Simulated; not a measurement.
# BP (F-43m): F_P, q = +2, part 2 of 2

Aim: the structure, spin and electronic states of F_P in BP (F-43m) with charge +2. The model is a cell of 54 host atoms with 1 P taken out and 1 F put in.

Plane-wave PAW DFT, r2SCAN; relaxation and single points of a defect supercell at fixed charge in a uniform background.

So far. Step 2 (Relaxing the atoms, r2SCAN): Among the atoms that came to bonding distance: B17–F10 1.46 Å (from 1.96).

### 3. Levels and charges at this geometry

Level of this step: plane-wave PAW DFT, r2SCAN; single point of a charged defect supercell on the structure relaxed with r2SCAN; PAW set soft_1.

This run also reports how far each state near the gap is spread.

Contents of qp2.point/input.yaml:

```yaml
crystal:
  checkpoint: "../qp2.relax.run"
  host: checkpoint
total_charge: 2
basis:
  ecutwfc: 500
  xc_grid: 2
hamiltonian:
  xc: r2scan
  pseudopotentials: { kind: paw, paw: { folder: soft_1 } }
kpoints:
  mp_grid: { grid: [2, 2, 2], shift: [0.5, 0.5, 0.5] }
scf:
  occupations: { method: fixed }
  max_iter: 80
output:
  forces: true
  eigenvalues: true
  charged_corrections:
    epsilon: 9.31
    static_epsilon: 9.42
    defect_position: [0.25, 0.583333, 0.583333]
  eigenstates: { localisation: true }
  populations: true
  band_densities: [{ bands: [v1, v1] }, { bands: [c1, c1] }]
  write_density: true
  write_potential: true
  volumetric_format: npy
checkpoint:
  read: "../qp2.relax.run"
  write: "../qp2.point.run"
  compress: false
  write_wavefunctions: false
  write_every: 100000
```

On the command line:

```sh
dft run input.yaml --threads 4 --pin off --max-ram 7536MiB --backend cpu --events-out ev --progress --plain --runs-dir out
```

Numbers of over 12 decimals in the logs are rounded to 6 here.

The program printed:

```text
[...]
crystal.checkpoint: the structure is that of <dir>, a `relax` run, at its step 10: its result, under r2scan at a charge of 2 e; 54 atoms read, 0 with a starting moment; crystal.structure_sha256 for this input is
[...]
Crystal: 54 atoms, lattice volume = 630.129 Å³
Basis set: ecut = 500 eV, 16049 PW (Γ), exchange–correlation on 144×144×144 points (8 copies of the dense FFT grid, shifted against one another)
Bands: 162, of which v1, the nominal top of the filled ones, is band 108 counted from 1 (107 counted from 0)
Symmetry: 1 space group operations
[...]
k-points: 4 of 8 (time reversal used)
[...]
Stability of the state it starts from, as read at its close in the unpolarized treatment: not read negative (Ritz values of 1 − χ₀K, real part plus size of imaginary part, from 1.0 to 1.6, by its mixing steps under no symmetry)
[...]
SCF iter   1: F=—  HF=-24815.366057 eV  |F-HF|=—  |Δ(HF+E_count)|=         —  Δρ=1.01e-6  dr2=6.34e-9  dr2_τ=2.67e-10  ethr=9.30e-12  ⟨swp⟩=3.0  Hψ=1514  notcnv=0
[...]
SCF iter   2: F=-24815.366057 eV  HF=-24815.366057 eV  |F-HF|=1.31e-9  |Δ(HF+E_count)|=   2.19e-9  Δρ=6.43e-7  dr2=2.70e-9  dr2_τ=9.56e-11  ethr=2.94e-12  ⟨swp⟩=8.0  Hψ=2929  notcnv=0
SCF 1 converged in 2 iterations: F = -24815.366057 eV  dr2 = 2.70e-9
[...]
SCF converged after 2 iterations
Free energy (F): -24815.366057 eV
[...]
Internal energy: -24815.366057 eV  (E = F + TS)
E sigma→0 (E₀):  -24815.366057 eV
Fermi energy:    8.601163 eV
[...]
--- Forces (eV/Å), atoms counted from 1 ---
  atom   1  B      0.00058801    -0.00339452    -0.00250432
  atom   2  P     -0.00175987    -0.00104155     0.00226902
  [... 7 atoms left out ...]
  atom  10  F     -0.00243377     0.00563783     0.00331381
  [... 3 atoms left out ...]
  atom  14  P      0.00075563     0.00420258     0.00003440
  [... 1 atom left out ...]
  atom  16  P     -0.00107147     0.00095857     0.00158661
  atom  17  B      0.00653792    -0.00963596    -0.00980421
  [... 11 atoms left out ...]
  atom  29  B     -0.00164657     0.00097514    -0.00539048
  [... 3 atoms left out ...]
  atom  33  B     -0.00028426    -0.00324560    -0.00039008
  [... 1 atom left out ...]
  atom  35  B      0.00140680     0.00732232    -0.00031620
  [... 10 atoms left out ...]
  atom  46  P     -0.00779243     0.00126106     0.00246342
  [... 1 atom left out ...]
  atom  48  P      0.00083355     0.00397522     0.00362217
  [... 3 atoms left out ...]
  atom  52  P     -0.00171847     0.00422397     0.00419127
  [... 2 atoms left out ...]
  max |Σ_I F_I| component: 4.66e-3 eV/Å
--- Charged-cell corrections in eV (Makov–Payne, q = +2.000 e, ε = 9.310 of the electrons, 9.420 with the ions) ---
[...]
E_corr1          = +1.042146  (monopole, q²α_M/2εL)
  F Makov-Payne    = n/a  (the rows are of the electrons' constant alone; dft place-levels tells what screens the charge)
[...]
--- Band table (eV) ---
[...]
[... further k-points left out ...]
--- Löwdin populations: 54 sites ---
  site symbol       q [e]
     0      B      3.6140
     1      P      4.2738
  [... 7 atoms left out ...]
     9      F      7.3185
  [... 3 atoms left out ...]
    13      P      4.2667
  [... 1 atom left out ...]
    15      P      4.2661
    16      B      3.1344
  [... 11 atoms left out ...]
    28      B      3.2546
  [... 3 atoms left out ...]
    32      B      3.2547
  [... 1 atom left out ...]
    34      B      3.2460
  [... 10 atoms left out ...]
    45      P      4.2999
  [... 1 atom left out ...]
    47      P      4.3004
  [... 3 atoms left out ...]
    51      P      4.3003
  [... 2 atoms left out ...]
  spilling = 0.008274 (of n_electrons = 216.000000)
--- Band densities, each state counted as filled ---
  window                                       electrons  max residual (eV)  cut levels
  bands: [v1, v1]                               2.000000             1.2e-9           0
  bands: [c1, c1]                               2.000000             2.6e-5           0
```

The job ended after 29 s (4 threads of Arm Neoverse V1, shared host; peak memory 2.6 GiB).

From eigenstates.tsv, first k-point; energies on the run's zero. The participation number counts the atoms that a state is spread over, of 54; bands count from 0.

```tsv
spin	band	energy (eV)	occupation	participation	largest share on	share
both	102	7.496	2.00	45.4	P48	0.03
both	103	7.727	2.00	49.7	B53	0.03
both	104	7.774	2.00	46.6	B3	0.03
both	105	7.891	2.00	45.3	B9	0.04
both	106	8.548	2.00	46.3	B29	0.04
both	107	8.601	2.00	46.6	B9	0.03
both	108	9.031	0.00	15.5	B29	0.13
both	109	10.337	0.00	10.5	B35	0.27
both	110	10.564	0.00	13.9	B29	0.18
both	111	10.974	0.00	51.6	P36	0.03
both	112	11.048	0.00	45.3	B29	0.05
```

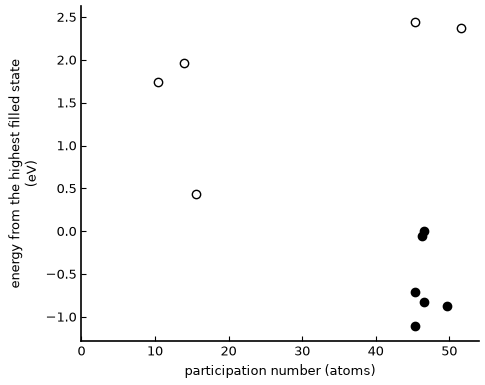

States next to the filling edge at the first k-point: energy against spread. Filled marks are occupied, open marks empty.

Under r2SCAN at the first k-point of a 2×2×2 shifted mesh, the highest filled state is spread over 47 of 54 atoms, and the lowest empty one, 0.43 eV above it, is spread over 16 of 54 atoms.

Valence electrons by atom (Löwdin), nearest atoms first, with the excess over far atoms of the same element, which can also hold differences between inequivalent host sites (the log counts sites from 0):

```tsv
atom	distance from the centre (Å)	electrons	excess
F10	0.50	7.319	-
B17	1.96	3.134	-0.463
B35	2.31	3.246	-0.351
B33	2.32	3.255	-0.342
B29	2.33	3.255	-0.342
P52	3.21	4.300	0.031
P48	3.21	4.300	0.031
P46	3.21	4.300	0.030
```

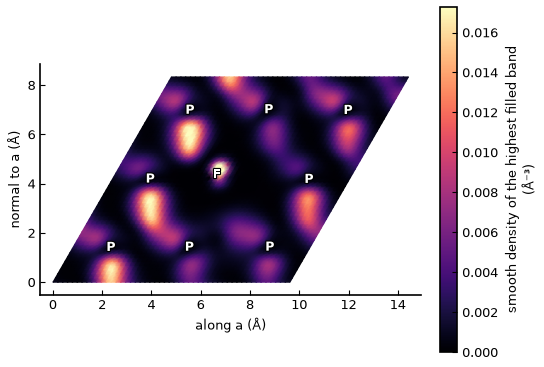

Smooth density of the highest filled band in the ac plane at fractional y = 0.583, through the centre, with atoms of P and F within 0.45 Å of it.

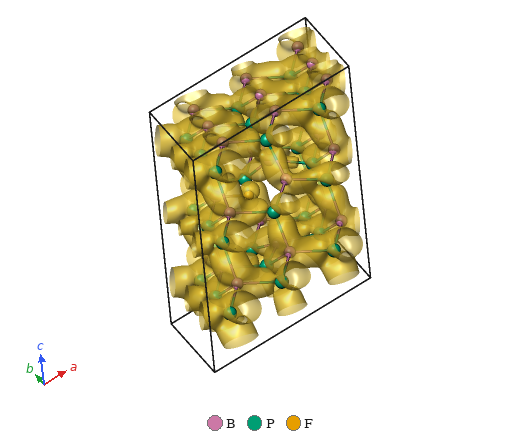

Surface of smooth density of the highest filled band = 0.0046 Å⁻³, which holds about 70 % of the integral of its size.

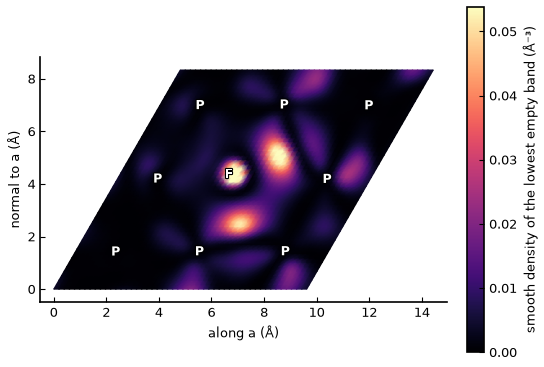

Smooth density of the lowest empty band in the ac plane at fractional y = 0.583, through the centre, with atoms of P and F within 0.45 Å of it.

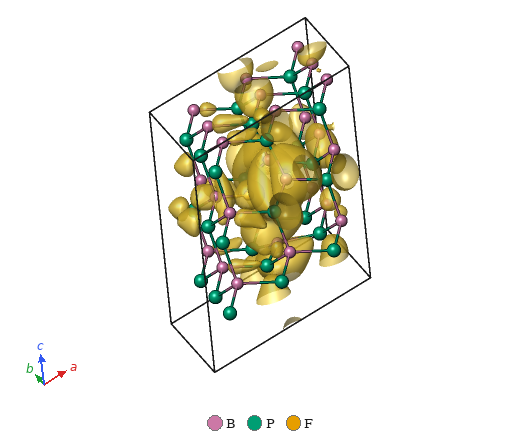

Surface of smooth density of the lowest empty band = 0.0056 Å⁻³, which holds about 70 % of the integral of its size.

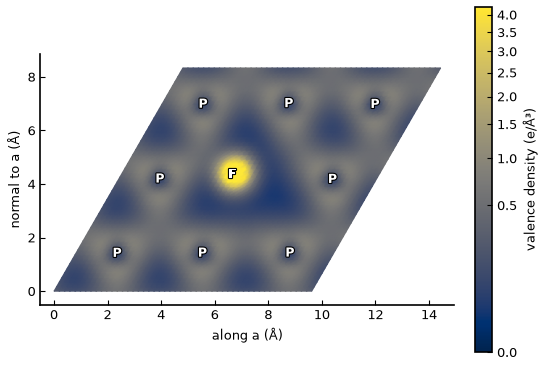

Valence density in the ac plane at fractional y = 0.583, through the centre, with atoms of P and F within 0.45 Å of it. It is the smooth field of the valence electrons, not physical close to the nuclei. The colour scale is stretched toward low values.

From the caveats of place-levels on the r2SCAN run of this state at a 2×2×2 shifted mesh, each cut to its opening words:

- charge +2: it parts from the run at its places by a charge that spreads by about 1.4 Å along one vector (1.4 Å or more is wide), by its potential at epsilon 9.31, taken [...]
- charge +2: a band-filling correction moves a carrier to the host's band edge, which changes its energy by -0.198 eV
- charge +2: its alignment with the host at atomic sites is doubtful: the mean over the far sites moves by -0.2602 eV from their farther parts to their nearer, more than [...]

### 4. What came out

- charge: +2
- total moment: none, the run has no spin polarisation
- energy gained in the first finished relaxation of this state as set up: 2.60 eV, from the randomly displaced start
- largest displacement from the ideal sites: 0.50 Å
- neighbours of F10: B 1.46, B 2.53, B 2.53, B 2.53, P 2.82, P 2.82, P 2.83 Å
- move of F10 off its site: 0.50 Å
- highest filled state at the first k-point: spread over 47 of 54 atoms
- lowest empty state at the first k-point: 0.43 eV above it, spread over 16 of 54 atoms

**Reading.** At charge +2 the cell relaxes by 2.60 eV from its start (a figure that depends in part on that start) in its first finished relaxation; after the last one (r2SCAN) atoms stand up to 0.50 Å from the ideal sites; at the first k-point the highest filled state is spread over 47 of 54 atoms and the lowest empty one lies 0.43 eV above it. place-levels (r2SCAN) holds charge +2 at 0 μB (lowest) and 2 μB (0.67 eV over the lowest), and puts (+2/+1) at -0.15 eV (with band filling) above the valence top, with a gap of 1.41 eV. The energy fell by 2.596 eV from the randomly displaced start; against the sites as typed, F10 ends farthest off, by 0.50 Å, once the mean shift is taken out. Against a neutral run at the same places, place-levels reads the difference in charge as wide (1.41 Å where it is widest against the cell, wide from 1.36 Å); the carrier so read can be that of either run. Under r2SCAN at a 2×2×2 shifted mesh, the place-levels run that reads this state adds a band-filling term of -0.20 eV, which it does where it finds carriers beyond a band edge of the host. What this leaves open: r2SCAN makes the gap too small and tends to spread out bound carriers.

[Logs are printed without paths, hosts, clocks, repeated set-up lines and the standing remarks that a program may print on its own settings, such as how far it seeks lower states.]

[Hosts, paths, dates, database ids (printed as entryN), source tags and the programs' standing remarks are cut or masked in the printed files.]

[A defect's name tells the site on which it was built; relaxed atoms can leave that site.]

[For some hosts the program warned that the k-mesh of the response run may be too coarse for force constants and the static dielectric constant; such warnings are not shown here.]
